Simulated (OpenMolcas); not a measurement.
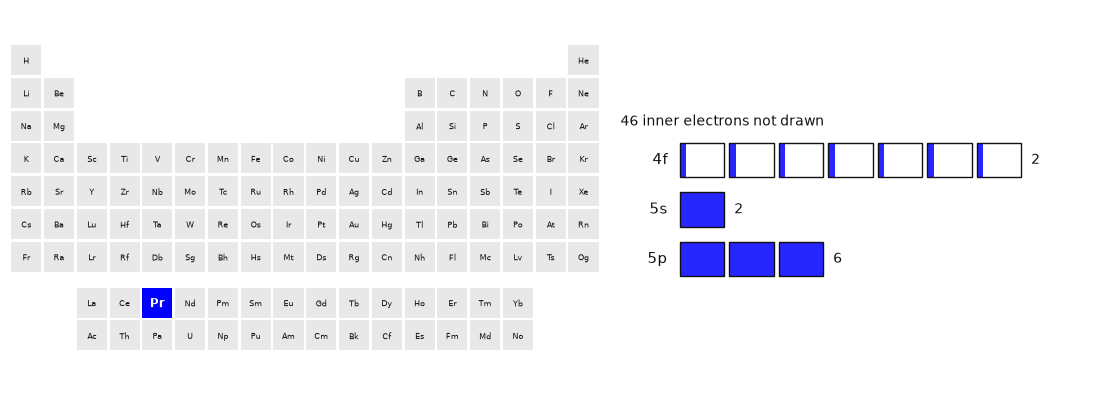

**Figure 1.** Left, the place of praseodymium in the periodic table; right, the outer shells of the leading configuration of the lowest level: a box for each of the 2l + 1 orbitals, shaded by the share of the shell that is filled, with the electron count at the right.

Multiconfigurational calculation for Pr³⁺

Pr³⁺, among 3 point charges of −1 e at 2.54 Å, trigonal planar (D3h), whose field is part of the energies. Computed at this level: state-averaged CASSCF, active space 2 electrons in the shell 4f, basis ANO-RCC-VDZP, DKH2 scalar Hamiltonian, spin-orbit coupling by RASSI with atomic mean-field integrals (OpenMolcas).

The input:
```
&GATEWAY
Coord
1

Pr 0.0 0.0 0.0
Basis=ANO-RCC-VDZP
Group=NoSym
NoMove
AngMom=0.0 0.0 0.0
AMFI
XField
3 Angstrom 0
2.540000 0.000000 0.000000 -1.000000
-1.270000 2.199705 0.000000 -1.000000
-1.270000 -2.199705 0.000000 -1.000000
&SEWARD
&RASSCF
FileOrb=start.orb
Symmetry=1
Spin=3
nActEl=2 0 0
Inactive=27
Ras2=7
CIRoot=21 21 1
SDav=21
CIMx=300
Iter=120 100
PrWF=0.3
OrbListing=Nothing
MaxOrb=0
>>> COPY $Project.JobIph JOB001
&RASSCF
FileOrb=start.orb
Symmetry=1
Spin=1
nActEl=2 0 0
Inactive=27
Ras2=7
CIRoot=28 28 1
SDav=28
CIMx=300
Iter=120 100
PrWF=0.3
OrbListing=Nothing
MaxOrb=0
CIOnly
>>> COPY $Project.JobIph JOB002
&RASSI
NrOfJobIphs=2 21 27
1 2 3 4 5 6 7 8 9 10 11 12 13 14 15 16 17 18 19 20 21
1 2 3 4 5 6 7 8 9 10 11 12 13 14 15 16 17 18 19 20 21 22 23 24 25 26 27
IphNames
JOB001
JOB002
EJob
SpinOrbit
DIPRint=1.0
SOCoupling=1000.0
Subsets=2
Property=9
'ANGMOM' 1 'ANGMOM' 2 'ANGMOM' 3 'MLTPL  1' 1 'MLTPL  1' 2 'MLTPL  1' 3
'AMFI' 1 'AMFI' 2 'AMFI' 3
SOProperty=3
'ANGMOM' 1 'ANGMOM' 2 'ANGMOM' 3
```

The file start.orb holds starting orbitals from an earlier step. A driver script formed the levels outside the program, from RASSI's spin-orbit matrix and the active-space energies, averaged over the components of each term or state.

Hardware: 1 CPU thread, shared host.

Command:
```bash
OMP_NUM_THREADS=1 MOLCAS_MEM=2252 MOLCAS_PROJECT=a pymolcas a.inp > a.log  # once for each step of the input, in one work folder
```

Output (extracts):
```
--- SEWARD ---
Basis set label: PR.ANO-RCC...7S6P4D2F1G.

      Electronic valence basis set:
      ------------------
      Associated Effective Charge  59.000000 au
      Associated Actual Charge     59.000000 au
      Nuclear Model: Point charge

      Shell  nPrim  nBasis  Cartesian Spherical Contaminant
         s      25       7        X
         p      22       6        X
         d      15       4                 X
         f      11       2                 X
         g       4       1                 X
                  Relativistic Douglas-Kroll-Hess integrals:
                    - DKH order of Hamiltonian: 2
                    - DKH order of Properties : 0
                  Atomic mean-field integrals
--- RASSCF ---
Wave function specifications:
      -----------------------------

      Number of closed shell electrons          54
      Number of electrons in active shells       2
      Max number of holes in RAS1 space          0
      Max nr of electrons in RAS3 space          0
      Number of inactive orbitals               27
      Number of active orbitals                  7
      Number of secondary orbitals              34
      Spin quantum number                      1.0
      State symmetry                             1
Orbital specifications:
      -----------------------

      Symmetry species                           1
                                                 a
      Frozen orbitals                            0
      Inactive orbitals                         27
      Active orbitals                            7
      RAS1 orbitals                              0
      RAS2 orbitals                              7
      RAS3 orbitals                              0
      Secondary orbitals                        34
      Deleted orbitals                           0
      Number of basis functions                 68
      Number of CSFs                            21
      Number of root(s) required                21
      Iter CI   SX   CI       RASSCF       Energy    max ROT     max BLB   max BLB  Level Ln srch  Step   QN
          iter iter root      energy       change     param      element    value   shift minimum  type update
 Nr of preliminary CI iterations:   1
      Total energies have been shifted. Add                -9000.00 au
        1   1    7    0  -230.27650317    0.00E+00  -7.61E-02   25  40 1 -1.84E-01*  0.42   0.00    SX    NO
        2   1    6    0  -230.33131151   -5.48E-02* -2.35E-02   19  48 1  5.08E-02*  0.58   0.00    SX    NO
        3   1    6    0  -230.33525048   -3.94E-03*  3.70E-03   26  38 1  1.50E-02*  0.54   0.00    SX    NO
        4   1    5    0  -230.33559125   -3.41E-04*  1.66E-03   26  38 1  4.22E-03*  0.55   0.00    SX    NO
        5   1    5    0  -230.33563310   -4.19E-05*  7.96E-04   26  38 1  1.94E-03*  0.55   1.33    QN   YES
        6   1    4    0  -230.33564148   -8.37E-06* -1.54E-04   26  43 1 -4.18E-04*  0.55   1.07    QN   YES
        7   1    4    0  -230.33564176   -2.81E-07* -9.14E-05   25  47 1  1.63E-04*  0.55   1.60    LS   YES
        8   1    4    0  -230.33564181   -4.55E-08*  4.65E-05   25  37 1 -1.49E-04*  0.55   1.00    QN   YES
        9   1    3    0  -230.33564183   -2.38E-08*  1.21E-05   26  38 1 -3.11E-05   0.55   1.23    QN   YES
       10   1    3    0  -230.33564183   -1.14E-09  -2.88E-06   27  42 1 -3.81E-06   0.55   1.08    QN   YES
      Convergence after 10 iterations
       11   1    3    0  -230.33564183   -3.82E-11  -2.88E-06   27  31 1  1.48E-06   0.55   1.08    QN   YES
      Natural orbitals and occupation numbers for root  1
      sym 1:   0.013349   0.652908   0.333743  -0.000000   0.652908   0.333743   0.013349
      Natural orbitals and occupation numbers for root  2
      sym 1:  -0.000000   0.363099   0.363099   0.018117   0.618784   0.618784   0.018117
      Natural orbitals and occupation numbers for root  3
      sym 1:   0.019226   0.360513   0.620261   0.620261   0.360513   0.019226  -0.000000
::    RASSCF root number  1 Total energy:  -9230.36504318
::    RASSCF root number  2 Total energy:  -9230.36482749
::    RASSCF root number  3 Total energy:  -9230.36482749
::    RASSCF root number  4 Total energy:  -9230.36415918
::    RASSCF root number  5 Total energy:  -9230.36415918
::    RASSCF root number  6 Total energy:  -9230.36306473
::    RASSCF root number  7 Total energy:  -9230.36297714
::    RASSCF root number  8 Total energy:  -9230.36155596
::    RASSCF root number  9 Total energy:  -9230.36155596
::    RASSCF root number 10 Total energy:  -9230.36022246
::    RASSCF root number 11 Total energy:  -9230.36022246
::    RASSCF root number 12 Total energy:  -9230.33628909
::    RASSCF root number 13 Total energy:  -9230.33622514
::    RASSCF root number 14 Total energy:  -9230.33538053
::    RASSCF root number 15 Total energy:  -9230.33538053
::    RASSCF root number 16 Total energy:  -9230.33523097
::    RASSCF root number 17 Total energy:  -9230.33522900
::    RASSCF root number 18 Total energy:  -9230.33522900
::    RASSCF root number 19 Total energy:  -9230.23750979
::    RASSCF root number 20 Total energy:  -9230.23750978
::    RASSCF root number 21 Total energy:  -9230.23187938
--- RASSCF ---
Wave function specifications:
      -----------------------------

      Number of closed shell electrons          54
      Number of electrons in active shells       2
      Max number of holes in RAS1 space          0
      Max nr of electrons in RAS3 space          0
      Number of inactive orbitals               27
      Number of active orbitals                  7
      Number of secondary orbitals              34
      Spin quantum number                      0.0
      State symmetry                             1
Orbital specifications:
      -----------------------

      Symmetry species                           1
                                                 a
      Frozen orbitals                            0
      Inactive orbitals                         27
      Active orbitals                            7
      RAS1 orbitals                              0
      RAS2 orbitals                              7
      RAS3 orbitals                              0
      Secondary orbitals                        34
      Deleted orbitals                           0
      Number of basis functions                 68
      Number of CSFs                            28
      Number of root(s) required                28
      Iter CI   SX   CI       RASSCF       Energy    max ROT     max BLB   max BLB  Level Ln srch  Step   QN
          iter iter root      energy       change     param      element    value   shift minimum  type update
 Nr of preliminary CI iterations:   1
        1   1    0    0 -9230.27156308    0.00E+00   0.00E+00   32  57 1 -4.99E-03*  0.00   0.00    SX    NO
      Natural orbitals and occupation numbers for root  1
      sym 1:   0.094787   0.627920   0.014462   0.526282   0.014462   0.627920   0.094166
      Natural orbitals and occupation numbers for root  2
      sym 1:   0.000000   0.538356   0.538356   0.070255   0.391389   0.391389   0.070255
      Natural orbitals and occupation numbers for root  3
      sym 1:  -0.000000   0.537955   0.391973   0.070072   0.391973   0.537955   0.070072
::    RASSCF root number  1 Total energy:  -9230.33295879
::    RASSCF root number  2 Total energy:  -9230.33270618
::    RASSCF root number  3 Total energy:  -9230.33270618
::    RASSCF root number  4 Total energy:  -9230.33210644
::    RASSCF root number  5 Total energy:  -9230.33210644
::    RASSCF root number  6 Total energy:  -9230.33153086
::    RASSCF root number  7 Total energy:  -9230.33140578
::    RASSCF root number  8 Total energy:  -9230.33091532
::    RASSCF root number  9 Total energy:  -9230.33091532
::    RASSCF root number 10 Total energy:  -9230.26813094
::    RASSCF root number 11 Total energy:  -9230.26813094
::    RASSCF root number 12 Total energy:  -9230.26620888
::    RASSCF root number 13 Total energy:  -9230.26620888
::    RASSCF root number 14 Total energy:  -9230.26512133
::    RASSCF root number 15 Total energy:  -9230.25010465
::    RASSCF root number 16 Total energy:  -9230.24987387
::    RASSCF root number 17 Total energy:  -9230.24987387
::    RASSCF root number 18 Total energy:  -9230.24916864
::    RASSCF root number 19 Total energy:  -9230.24916864
::    RASSCF root number 20 Total energy:  -9230.24796489
::    RASSCF root number 21 Total energy:  -9230.24792635
::    RASSCF root number 22 Total energy:  -9230.24611783
::    RASSCF root number 23 Total energy:  -9230.24611783
::    RASSCF root number 24 Total energy:  -9230.24355112
::    RASSCF root number 25 Total energy:  -9230.24355112
::    RASSCF root number 26 Total energy:  -9230.23999535
::    RASSCF root number 27 Total energy:  -9230.23999496
::    RASSCF root number 28 Total energy:  -9230.07920482
--- RASSI ---
SPIN-FREE ENERGIES:
  (Shifted by EMIN (a.u.) =      -9230.3650431791)

 SF State       Relative EMIN(au)   Rel lowest level(eV)    D:o, cm**(-1)      L_eff

     1             0.0000000000        0.0000000000              0.0000         5.0
     2             0.0002156918        0.0058692729             47.3389         5.0
     3             0.0002156918        0.0058692729             47.3389         5.0
     4             0.0008839948        0.0240547231            194.0144         5.0
     5             0.0008839948        0.0240547231            194.0144         5.0
     6             0.0019784444        0.0538362151            434.2184         5.0
     7             0.0020660367        0.0562197240            453.4427         5.0
     8             0.0034872198        0.0948920839            765.3563         5.0
     9             0.0034872198        0.0948920839            765.3563         5.0
    10             0.0048207235        0.1311785683           1058.0265         5.0
    11             0.0048207235        0.1311785683           1058.0265         5.0
    12             0.0287540924        0.7824387149           6310.7938         3.0
    13             0.0288180372        0.7841787402           6324.8281         3.0
    14             0.0296626501        0.8071618296           6510.1992         3.0
    15             0.0296626501        0.8071618296           6510.1992         3.0
    16             0.0298122093        0.8112315411           6543.0236         3.0
    17             0.0298141832        0.8112852557           6543.4569         3.0
    18             0.0298141832        0.8112852557           6543.4569         3.0
    22             0.0320843842        0.8730605718           7041.7084         4.0
    23             0.0323370003        0.8799346043           7097.1512         4.0
    24             0.0323370003        0.8799346043           7097.1512         4.0
    25             0.0329367353        0.8962542250           7228.7778         4.0
    26             0.0329367353        0.8962542250           7228.7778         4.0
    27             0.0335123178        0.9119166247           7355.1036         4.0
    28             0.0336374015        0.9153203235           7382.5563         4.0
    29             0.0341278624        0.9286664451           7490.2000         4.0
    30             0.0341278624        0.9286664451           7490.2000         4.0
    31             0.0969122348        2.6371162542          21269.7770         2.0
    32             0.0969122348        2.6371162542          21269.7770         2.0
    33             0.0988343036        2.6894184109          21691.6224         2.0
    34             0.0988343036        2.6894184109          21691.6224         2.0
    35             0.0999218455        2.7190119336          21930.3102         2.0
    36             0.1149385289        3.1276367052          25226.0913         6.0
    37             0.1151693114        3.1339166164          25276.7422         6.0
    38             0.1151693114        3.1339166164          25276.7422         6.0
    39             0.1158745405        3.1531068778          25431.5221         6.0
    40             0.1158745405        3.1531068778          25431.5221         6.0
    41             0.1170782910        3.1858625982          25695.7148         6.0
    42             0.1171168282        3.1869112486          25704.1727         6.0
    43             0.1189253523        3.2361236968          26101.0979         6.0
Eigenvalues of complex Hamiltonian:
   -----------------------------------
  (Shifted by EMIN (a.u.) =      -9230.3650431791)

 SO State       Relative EMIN(au)   Rel lowest level(eV)    D:o, cm**(-1)     J-value

     1            -0.0120695368        0.0000000000              0.0000         4.0
     2            -0.0117719114        0.0080987982             65.3212         3.9
     3            -0.0117719113        0.0080988017             65.3212         3.9
     4            -0.0108676192        0.0327058442            263.7904         3.5
     5            -0.0108676191        0.0327058466            263.7904         3.5
     6            -0.0094418220        0.0715037624            576.7167         2.9
     7            -0.0093861441        0.0730188336            588.9366         2.9
     8            -0.0078025425        0.1161108278            936.4970         1.6
     9            -0.0078025425        0.1161108278            936.4970         1.6
    10            -0.0016438001        0.2836987478           2288.1847         5.0
    11            -0.0014360283        0.2893525061           2333.7854         4.9
    12            -0.0014360280        0.2893525127           2333.7854         4.9
    13            -0.0008170461        0.3061958697           2469.6362         4.6
    14            -0.0008170459        0.3061958743           2469.6363         4.6
    15             0.0001470930        0.3324314310           2681.2403         4.1
    16             0.0001889689        0.3335709314           2690.4310         4.1
    17             0.0014054208        0.3666722760           2957.4114         3.3
    18             0.0014054208        0.3666722759           2957.4114         3.3
    19             0.0027278028        0.4026561222           3247.6406         1.8
    20             0.0027278028        0.4026561223           3247.6406         1.8
    21             0.0091446845        0.5772683674           4655.9834         6.0
    22             0.0093025827        0.5815649986           4690.6380         5.9
    23             0.0093025829        0.5815650015           4690.6381         5.9
    24             0.0097816710        0.5946016529           4795.7858         5.7
    25             0.0097816709        0.5946016507           4795.7857         5.7
    26             0.0105495052        0.6154954874           4964.3059         5.3
    27             0.0106140477        0.6172517790           4978.4713         5.2
    28             0.0116512562        0.6454756592           5206.1123         4.6
    29             0.0116512562        0.6454756592           5206.1123         4.6
    30             0.0128534149        0.6781880637           5469.9556         3.6
    31             0.0128534149        0.6781880637           5469.9556         3.6
    32             0.0139539229        0.7081344111           5711.4892         2.0
    33             0.0139540061        0.7081366764           5711.5075         2.0
    34             0.0204833184        0.8858083155           7144.5259         1.0
    35             0.0204833184        0.8858083147           7144.5259         1.0
    36             0.0212163413        0.9057548846           7305.4058         1.8
    37             0.0212163413        0.9057548839           7305.4058         1.8
    38             0.0212965771        0.9079382118           7323.0155         2.0
    39             0.0269533120        1.0618658096           8564.5253         1.6
    40             0.0269940184        1.0629734870           8573.4594         1.7
    41             0.0271752311        1.0679045367           8613.2310         4.0
Weights of the five most important spin-orbit-free states for each spin-orbit state.

 SO State  Total energy (au)           Spin-free states, spin, and weights
 -------------------------------------------------------------------------------------------------------
    1        -0.012070       1 1.0  0.4441    2 1.0  0.2656    3 1.0  0.2656   22 0.0  0.0241   16 1.0  0.0005
    2        -0.011772       2 1.0  0.4331    1 1.0  0.1970    5 1.0  0.1724    4 1.0  0.1724   23 0.0  0.0241
    3        -0.011772       3 1.0  0.4331    1 1.0  0.1970    4 1.0  0.1724    5 1.0  0.1724   24 0.0  0.0241
    4        -0.010868       4 1.0  0.3990    6 1.0  0.2212    7 1.0  0.2174    3 1.0  0.0686    2 1.0  0.0686
    5        -0.010868       5 1.0  0.3990    6 1.0  0.2212    7 1.0  0.2174    3 1.0  0.0686    2 1.0  0.0686
    6        -0.009442       6 1.0  0.3304    8 1.0  0.2771    9 1.0  0.2771    5 1.0  0.0446    4 1.0  0.0446
    7        -0.009386       7 1.0  0.3279    9 1.0  0.2854    8 1.0  0.2854    5 1.0  0.0374    4 1.0  0.0374
    8        -0.007803      10 1.0  0.3729   11 1.0  0.3729    8 1.0  0.1219    9 1.0  0.0741    7 1.0  0.0161
    9        -0.007803      11 1.0  0.3729   10 1.0  0.3729    9 1.0  0.1219    8 1.0  0.0741    7 1.0  0.0161
   10        -0.001644       2 1.0  0.5000    3 1.0  0.5000   11 1.0  0.0000   10 1.0  0.0000   17 1.0  0.0000
   11        -0.001436       1 1.0  0.4989    5 1.0  0.2402    4 1.0  0.2402    3 1.0  0.0206   24 0.0  0.0000
   12        -0.001436       1 1.0  0.4989    4 1.0  0.2402    5 1.0  0.2402    2 1.0  0.0206   23 0.0  0.0000
```

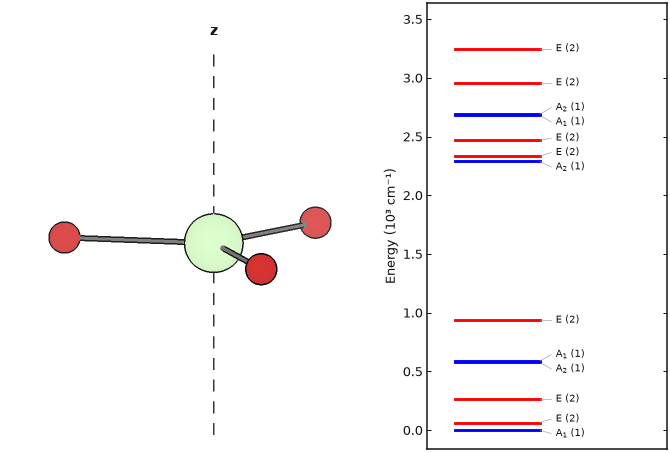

**Figure 2.** Pr³⁺ (4f²) among 3 point charges of −1 e at 2.54 Å, arranged as: trigonal planar (D3h), with its levels. Labels give the representation in O, Td, D4 or D3 as the site allows (double group for half-integer spin) where it could be assigned and, in brackets, the degeneracy; spin-free states, where drawn, share the zero of the spin-orbit levels. The ground level is A₁, non-degenerate, 98 % from states of spin multiplicity 3 (of the 28 states of multiplicity 1, 27 enter the spin-orbit step), effective J = 3.99, with |mJ| = 0 the largest share (100 %). The next level lies at 65 cm⁻¹ (E). The lowest J multiplet spreads over 936 cm⁻¹.

Key numbers:

| quantity | value |
| --- | --- |
| outcome | converged |
| energy of the lowest spin-free term | −9230.36504 hartree |
| energy of the lowest spin-orbit level | −9230.37711 hartree |
| largest spread among components of a term | 0.4 cm⁻¹ |
| wall time | 11 s |

Remarks:

Without dynamic correlation the splittings between terms come out too large, often by 20 to 50 %. Limits: point charges have no covalency.
